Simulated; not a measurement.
**Rb: single-point calculation**

Rb (slab, 8 atoms in the cell), computed with DFT PBEsol+D3(BJ), scalar-relativistic, plane waves, PAW, no spin polarisation.

The structure derives from an entry of the Crystallography Open Database. It belongs to a series of runs on one base structure; here: clean surface. Figures and captions count atoms from 1; the log counts them from 0 in places.

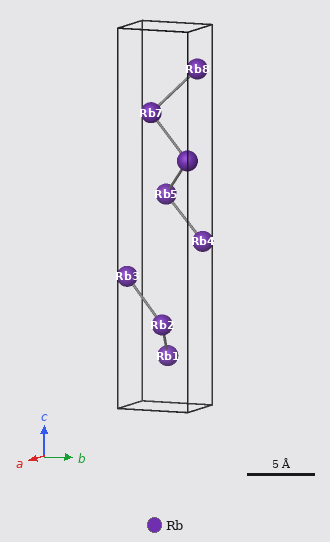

Fig. 1: The structure (ball-and-stick view of the cell of the calculation, with the vacuum cut short, seen slightly off an axis; atoms are numbered from 1 in the order of the input). Near neighbours in the crystal (not all of them lie inside the picture): Rb has 4 Rb at 3.56 to 4.64 Å; Rb has 6 Rb at 3.56 to 4.92 Å; Rb has 8 Rb at 4.39 to 4.92 Å.

## Input
```yaml
crystal:
  lattice:
    - [4.64, 0.0, 0.0]
    - [0.0, 5.74, 0.0]
    - [0.0, 0.0, 41.2193197255]
  atoms:
    - { symbol: Rb, position: [0.25, 0.453, 0.2426046831] }
    - { symbol: Rb, position: [0.75, 0.547, 0.3068784264] }
    - { symbol: Rb, position: [0.75, 0.047, 0.3927769768] }
    - { symbol: Rb, position: [0.25, 0.953, 0.45705072] }
    - { symbol: Rb, position: [0.25, 0.4293305033, 0.5403031537] }
    - { symbol: Rb, position: [0.75, 0.9070601789, 0.6121200793] }
    - { symbol: Rb, position: [0.75, 0.3882403599, 0.6972167739] }
    - { symbol: Rb, position: [0.25, 0.8740435319, 0.7744094428] }
basis:
  ecutwfc: 420
  fft_grid_basis: typed
kpoints:
  mp_grid: { grid: [13, 10, 1] }
hamiltonian:
  xc: pbesol
  dispersion: d3bj
scf:
  occupations: { method: gaussian, width: 0.1 }
output:
  forces: true
  eigenvalues: true
  band_densities:
    - { e_range: [-2.0, -1.0] }
    - { e_range: [-1.0, -0.5] }
    - { e_range: [-0.5, -0.25] }
    - { e_range: [-0.25, 0.0] }
    - { e_range: [0.0, 0.25] }
    - { e_range: [0.25, 0.5] }
    - { e_range: [0.5, 1.0] }
  band_residual_tolerance: 1.0e-05
  write_potential: true
  elf: true
  write_density: true
  volumetric_format: npy
efield:
  axis: 3
  dipole_correction: true
  ramp_width: 0.04
checkpoint:
  read: start.run
  write: ck
  compress: false
  write_wavefunctions: false
  write_every: 100000
```

Run on 1 thread of Intel Xeon (Sapphire Rapids), 64 GiB of memory available, shared host.

Command:
```bash
dft run input.yaml --threads 1 --pin off --max-ram 2211MiB --backend cpu --events-out ev --progress --plain --runs-dir out
```

## Log
```
Engine: dft, x86_64-unknown-linux-gnu
Pseudopotentials: kind: paw
Pseudopotential: Rb, paw, valence charge 9, recommended cutoff 420 eV (normal), Rb.paw
Functional definition: PBEsol
  exchange = pbesol_x
  correlation = pbesol_c
Crystal: 8 atoms, lattice volume = 1097.819 Å³
Basis set: ecut = 420 eV, 21509 PW (Γ), exchange–correlation on 64×80×576 points (8 copies of the dense FFT grid, shifted against one another)
Bands: 44, of which v1, the nominal top of the filled ones, is band 36 counted from 1 (35 counted from 0)
Symmetry: 2 space group operations
Space group: Pm (ITA 6), of the structure as read, at distance tolerance 1.0e-4 Å
k-points: 42 of 130 (time reversal used)
Non-local potential: Rb, projectors of the file, l = 0: 3, l = 1: 2, l = 2: 2
PAW form: soft (Blöchl's): semilocal exchange-correlation on the pseudo side does not see the compensation charge
PAW frozen core: Rb, regenerated for the run's functional, and the local potential with it (the file was generated under x = pbe(κ = 0.804, μ = 0.2195149727645171), c = pbe(β = 0.06672455060314922))
PAW one-centre angular grid: Rb, 110 points (default); XC on 64 Gauss nodes
Initial density: read from a saved state, or passed on in memory by an earlier SCF of this step, an earlier step, the calling program or the single point that the run made first
Stability of the state it starts from, as read at its close in the unpolarized treatment: not read negative (Ritz values of 1 − χ₀K, real part plus size of imaginary part, from 0.90 to 0.98, by its mixing steps under the symmetry group of the SCF that read it)
Initial wavefunctions: pseudopotential atomic-orbital guess
Functional: x = pbesol(κ = 0.804, μ = 0.12345679012345678), c = pbesol(β = 0.046)
iter 1 solved again at ethr=1.92e-5 eV; its pass at ethr=3.10e-3 eV (dr2=1.38e-2 eV) is discarded
SCF iter   1: F=—  HF=-25735.064571 eV  |F-HF|=—  |Δ(HF+E_count)|=         —  Δρ=1.45e-4  dr2=8.60e-3  ethr=1.92e-5  p=0.009 e·Å  D=1.42e-3 V/Å  ΔV_dip=-0.06 eV  dr2_dipole=2.35e-3  V_vac-E_F(+/−)=2.20/2.26 eV  ⟨swp⟩=3.7  Hψ=14220  notcnv=0
efield: sawtooth ramp at fractional position 0.9800 (handed on by an earlier solve), width 0.0400; the density the first Hamiltonian is built on has a dipole p = 0.009 e·Å; the dipole correction subtracts the counter field D = 1.42e-3 V/Å, which shifts the + side's vacuum level by -0.06 eV against the − side's; the planar-averaged density in the ramp window peaks in size at 9.1e-7 e/Å³
preconditioner: auto → LDOS  [metal: Δε(μ)=0.007 eV  Ē_g=1.580 eV  σ=0.100 eV  W_gap=0.04  n_scr=86 (ndim 8)  ℏωp=3.2 eV  f_vac=0.362  D(μ)=7.89/eV (n_scr^D=24)  β→1.0]
SCF iter   2: F=—  HF=-25735.064104 eV  |F-HF|=—  |Δ(HF+E_count)|=   4.67e-4  Δρ=6.88e-5  dr2=2.41e-4  ethr=1.19e-5  p=0.009 e·Å  D=1.48e-3 V/Å  ΔV_dip=-0.06 eV  dr2_dipole=2.98e-7  V_vac-E_F(+/−)=2.20/2.26 eV  ⟨swp⟩=1.3  Hψ=1866  notcnv=0
SCF iter   3: F=—  HF=-25735.064108 eV  |F-HF|=—  |Δ(HF+E_count)|=   3.68e-6  Δρ=4.38e-5  dr2=5.49e-5  ethr=3.35e-7  p=0.009 e·Å  D=1.54e-3 V/Å  ΔV_dip=-0.06 eV  dr2_dipole=3.83e-7  V_vac-E_F(+/−)=2.20/2.26 eV  ⟨swp⟩=2.2  Hψ=2981  notcnv=0
SCF iter   4: F=—  HF=-25735.064309 eV  |F-HF|=—  |Δ(HF+E_count)|=   2.01e-4  Δρ=2.01e-5  dr2=7.70e-6  ethr=7.62e-8  p=0.010 e·Å  D=1.57e-3 V/Å  ΔV_dip=-0.06 eV  dr2_dipole=9.04e-8  V_vac-E_F(+/−)=2.19/2.26 eV  ⟨swp⟩=2.1  Hψ=3003  notcnv=0
SCF iter   5: F=—  HF=-25735.064307 eV  |F-HF|=—  |Δ(HF+E_count)|=   1.66e-6  Δρ=3.52e-6  dr2=4.36e-7  ethr=1.07e-8  p=0.010 e·Å  D=1.57e-3 V/Å  ΔV_dip=-0.06 eV  dr2_dipole=2.59e-9  V_vac-E_F(+/−)=2.19/2.26 eV  ⟨swp⟩=2.0  Hψ=2943  notcnv=0
SCF iter   6: F=-25735.064307 eV  HF=-25735.064307 eV  |F-HF|=1.30e-8  |Δ(HF+E_count)|=   1.17e-9  Δρ=8.11e-7  dr2=2.37e-8  ethr=1.39e-10  p=0.010 e·Å  D=1.58e-3 V/Å  ΔV_dip=-0.07 eV  dr2_dipole=2.51e-10  V_vac-E_F(+/−)=2.19/2.26 eV  ⟨swp⟩=27.7  Hψ=18211  notcnv=0
SCF 1 converged in 6 iterations: F = -25735.064307 eV  dr2 = 2.37e-8
  greatest PAW one-centre occupation: 0.976 electrons in one spin orbital (limit 2), on the Rb atom at site 3 (counted from 0), in its partial waves of l = 0
```

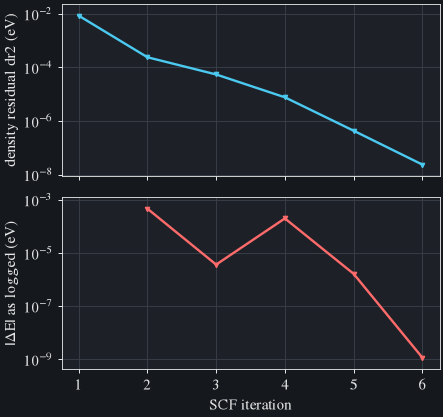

Fig. 2: Convergence of the self-consistent field: density residual dr2 and size of the energy change against the SCF iteration. The residual falls at every step.

```
NSCF: frozen V_eff on 37 k-points
efield: sawtooth ramp at fractional position 0.9800 (kept from the solve that this one continues, or follows in the run), width 0.0400; the density the first Hamiltonian is built on has a dipole p = 0.010 e·Å; the dipole correction subtracts the counter field D = 1.58e-3 V/Å, which shifts the + side's vacuum level by -0.07 eV against the − side's; the planar-averaged density in the ramp window peaks in size at 8.9e-7 e/Å³
WARN: The output density's exchange-correlation potential varies sharply where the density is thin. Do not read a vacuum level from v_tot or v_xc, or from such a field of the output density. On a cell that repeats whose density bears no net charge and no dipole along the vacuum's axis use v_es (v_loc + v_h of the components); under efield.dipole_correction with no amplitude use v_es + v_field, which holds any external_charges[].barrier, or the levels of the report's work_function block, which leave it out; under a non-zero efield.amplitude the vacuum is tilted and has no level; on a cell that repeats and bears such a dipole with no correction it is tilted too, and efield.dipole_correction with no amplitude gives each side of its ramp a level where efield: is served; in a cell that repeats whose density bears a net charge (total_charge, or a fill off its count) it is curved and has none; of a slab under crystal.periodic whose density bears no net charge use v_es, which has a level on each side, short of where the two are joined; of another it falls or rises all the way out and has none; of a slab beside external_charges read slab_vacuum_level instead, which it has where they leave it neutral. The grid or the basis barely resolves most such structure, and the values can differ between equally converged runs; as a rule a tighter scf.convergence.dr2_threshold does not remove it. Where the density itself ripples (under the LDA too) a higher basis.ecutwfc lessens it. The files hold the spikes' plane waves up to the density's cutoff. Files: v_tot_of_output_density and the like, and their columns of v_z.tsv (output.write_potential); v_xc_of_output_density and the like, and their columns of v_comp_z.tsv (output.write_potential_components). Measured: with its Gaussian average of σ = 0.25 Å subtracted twice, the exchange-correlation potential is over 0.1 eV at 5063 of the grid points where the equally averaged density (valence and model cores) is under 1e-3 e/Å³, and 0.730 eV at the most among them, at an averaged density of 4.2e-8 e/Å³. The input density's (outcome.potential() and, of a run that writes arrays, v_tot and v_xc) is over 0.1 eV, so measured, at 3 points of its own thin density, 0.167 eV at the most. See output.write_potential in the manual, Limitations
SCF converged after 6 iterations
Free energy (F): -25735.064307 eV
Harris-Foulkes:  -25735.064307 eV  (|F-HF|=1.30e-8)
Internal energy: -25735.024886 eV  (E = F + TS)
E sigma→0 (E₀):  -25735.044597 eV
Entropy (-TS):   -0.039421 eV (-4.928 meV/atom)
Fermi energy:    0.560735 eV
Dipole field:    D = 0.001571 V/Å  (p = 0.009532 e·Å, saw-weighted, corrected)
Work function:   Φ+ = 2.1937 eV   Φ− = 2.2585 eV
Levels:          The Fermi level and band energies are counted from a zero that moves with the ramp; work functions are not
--- Per-component energies (eV) ---
  E_band       = -1067.086392
  E_kinetic    = 1527.817982
  E_local      = -24401.208063  (includes V_loc(G=0)·N_el)
  E_nonlocal   = 1402.841852
  E_hartree    = 10891.736530
  E_xc         = -1022.387346
  E_vxc        = -1074.739377  (∫ρ·V_xc dr)
  E_paw        = -20554.466637  (= ΣΔE_a)
  E_vpaw       = -305.256946  (= ΣTr[D̂ρ^β])
  E_aug_tail   = -0.000010  (compensation charges beyond the density's cutoff)
  E_efield     = 0.000007  (sawtooth field / dipole correction)
  E_vefield    = -0.013601  (∫n·V_field dr)
  E_ewald      = 6420.571484
  E_disp       = -0.920052  (pairwise vdW)
  E_core_change = 0.989366  (= ΣΔE_core)
  E_smearing   = -0.039421  (= −TS)
  E_closure    = 0.000000  (closes the sum)
  Σ components = -25735.064307   (vs F -25735.064307, Δ=0.00e0)
--- Forces (eV/Å), atoms counted from 1 ---
  atom   1  Rb     0.00000000    -0.19144462    -0.72702022
  atom   2  Rb     0.00000000     0.19184644     0.76402450
  atom   3  Rb     0.00000000     0.18860409    -0.69357907
  atom   4  Rb     0.00000000    -0.21442739     0.66707416
  atom   5  Rb     0.00000000    -0.00263792    -0.01543017
  atom   6  Rb     0.00000000     0.01154730     0.01675093
  atom   7  Rb     0.00000000     0.00363197    -0.00738123
  atom   8  Rb     0.00000000     0.01288088    -0.00444505
  max |Σ_I F_I| component: 6.16e-6 eV/Å
--- Band table (eV; the first three rows and the last of 42) ---
  k-point 0: bands = ["-28.9066", "-28.7773", "-28.7039", "-28.6787", "-28.5239", "-28.3472", "-28.3358", "-28.3284", "-13.2500", "-13.1538", "-13.0663", "-12.9783", "-12.9487", "-12.8384", "-12.7368", "-12.7019", "-12.6897", "-12.6812", "-12.6343", "-12.6251", "-12.6215", "-12.5973", "-12.5523", "-12.4929", "-12.4551", "-12.4367", "-12.4218", "-12.3932", "-12.3896", "-12.3834", "-12.3823", "-12.3554", "-1.4954", "-1.2956", "-1.0353", "-0.6892", "-0.1478", "0.2875", "0.7404", "1.1355", "1.7409", "1.7716", "1.9871", "2.0702"]
  k-point 1: bands = ["-28.9066", "-28.7772", "-28.7038", "-28.6787", "-28.5238", "-28.3471", "-28.3357", "-28.3286", "-13.2498", "-13.1539", "-13.0662", "-12.9782", "-12.9500", "-12.8401", "-12.7377", "-12.7053", "-12.6870", "-12.6811", "-12.6343", "-12.6252", "-12.6214", "-12.5989", "-12.5522", "-12.4932", "-12.4593", "-12.4348", "-12.4235", "-12.3927", "-12.3889", "-12.3831", "-12.3815", "-12.3561", "-1.4389", "-1.2399", "-0.9822", "-0.6380", "-0.1018", "0.3328", "0.7831", "1.1743", "1.7315", "1.7542", "1.8478", "1.9890"]
  k-point 2: bands = ["-28.9065", "-28.7772", "-28.7038", "-28.6787", "-28.5238", "-28.3469", "-28.3354", "-28.3289", "-13.2493", "-13.1543", "-13.0659", "-12.9779", "-12.9533", "-12.8444", "-12.7401", "-12.7115", "-12.6825", "-12.6810", "-12.6342", "-12.6256", "-12.6214", "-12.6029", "-12.5518", "-12.4945", "-12.4672", "-12.4341", "-12.4259", "-12.3914", "-12.3873", "-12.3820", "-12.3795", "-12.3581", "-1.2722", "-1.0755", "-0.8258", "-0.4879", "0.0332", "0.4642", "0.9036", "1.2653", "1.3884", "1.5317", "1.6662", "1.8248"]
  k-point 41: bands = ["-28.8900", "-28.7300", "-28.7174", "-28.7117", "-28.5196", "-28.3423", "-28.3303", "-28.3261", "-13.2774", "-13.2621", "-13.1869", "-13.1791", "-12.9240", "-12.7815", "-12.7640", "-12.7588", "-12.6882", "-12.6638", "-12.6505", "-12.6179", "-12.6166", "-12.5998", "-12.5994", "-12.5005", "-12.4971", "-12.4942", "-12.4655", "-12.4509", "-12.4189", "-12.4019", "-12.3896", "-12.3831", "1.0904", "1.1215", "1.1811", "1.2345", "1.2911", "1.3367", "1.3928", "1.4648", "1.7030", "1.7180", "1.8770", "1.9710"]
--- Band densities, each state counted as filled ---
  window                                       electrons  max residual (eV)  cut levels
  e_range: [-2, -1]                             2.569231             3.4e-9           0
  e_range: [-1, -0.5]                           2.169231             3.5e-9           0
  e_range: [-0.5, -0.25]                        1.492308             3.4e-9           0
  e_range: [-0.25, 0]                           1.800000             4.6e-9           0
  e_range: [0, 0.25]                            1.569231             4.3e-6           0
  e_range: [0.25, 0.5]                          2.400000             3.5e-6           0
  e_range: [0.5, 1]                             5.769231             3.5e-6           0
```

## File band_densities.tsv
```
# window	n_electrons	max_residual_ev	n_cut_levels
# fermi_ev = 0.560735
# range_zeros_ev = 0.560735
# range_zeros_ev: from where a range's energies are measured, in spin up and in spin down where the run solves two channels
e_range_-2_-1	2.569231	3.372e-9	0
e_range_-1_-0.5	2.169231	3.528e-9	0
e_range_-0.5_-0.25	1.492308	3.449e-9	0
e_range_-0.25_0	1.800000	4.640e-9	0
e_range_0_0.25	1.569231	4.304e-6	0
e_range_0.25_0.5	2.400000	3.455e-6	0
e_range_0.5_1	5.769231	3.476e-6	0
```

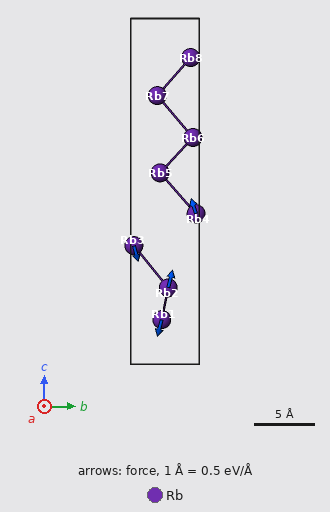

Fig. 3: Forces on the atoms as blue arrows (ball-and-stick view of the cell of the calculation, with the vacuum cut short, along the a axis; atoms are numbered from 1 in the order of the input); the smallest are left out. The largest act on Rb2 (0.79 eV/Å); Rb1 (0.75 eV/Å); Rb3 (0.72 eV/Å); Rb4 (0.70 eV/Å). The geometry is not a stationary point of this energy.

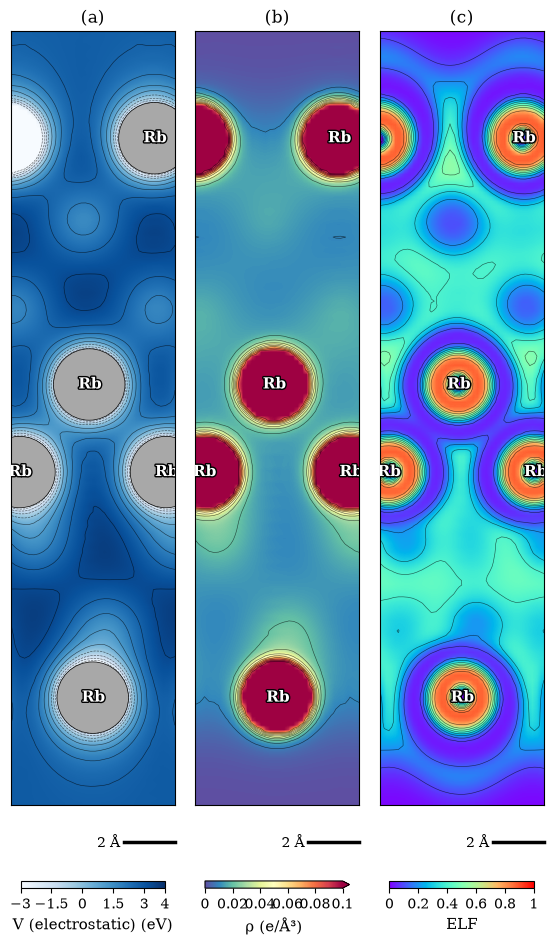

Fig. 4: (a) electrostatic potential (local pseudopotential plus Hartree) felt by an electron; (b) valence electron density; (c) ELF on the (100) plane of the calculation cell, a cut from vacuum to vacuum. Grey discs, where drawn, cover atomic cores. Atoms in the plane: Rb. The density dies away to nearly zero in the vacuum. The strong features right at Rb lie inside the PAW spheres (semicore, d or f shells) and say nothing about bonding. Core electrons are frozen (PAW), so the fields are smoothed inside the atomic spheres.

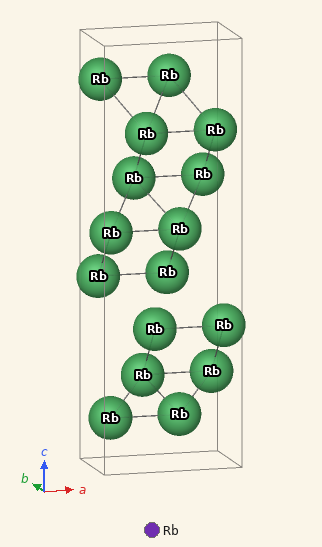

Fig. 5: Isosurface of the valence charge density (pseudo) at 0.1 e/Å³ (green), seen slightly off an axis. Sticks mark near contacts. At this value the density breaks into separate islands; it holds about 85 % of the electrons treated as valence (semicore included). It is pinched off along the Rb–Rb (3.56 Å) contacts. On the grid the lowest density along these lines, outside the cores, is 0.05 e/Å³ (Rb–Rb, 3.56 Å).

## Key numbers

| quantity | value |
| --- | --- |
| outcome | converged |
| electrons treated | 72 |
| free energy | −25735.0643 eV |
| work function, top face | 2.19 eV |
| work function, bottom face | 2.26 eV |
| Fermi energy | 0.561 eV |
| gap on the k-point mesh | none (metallic) |
| work function (upper face) | 2.19 eV |
| largest force (length of the vector) | 0.788 eV/Å |
| wall time | 6.1 min |
| peak memory | 1.8 GiB |

The program warns: the exchange-correlation potential is rough where the density is thin.
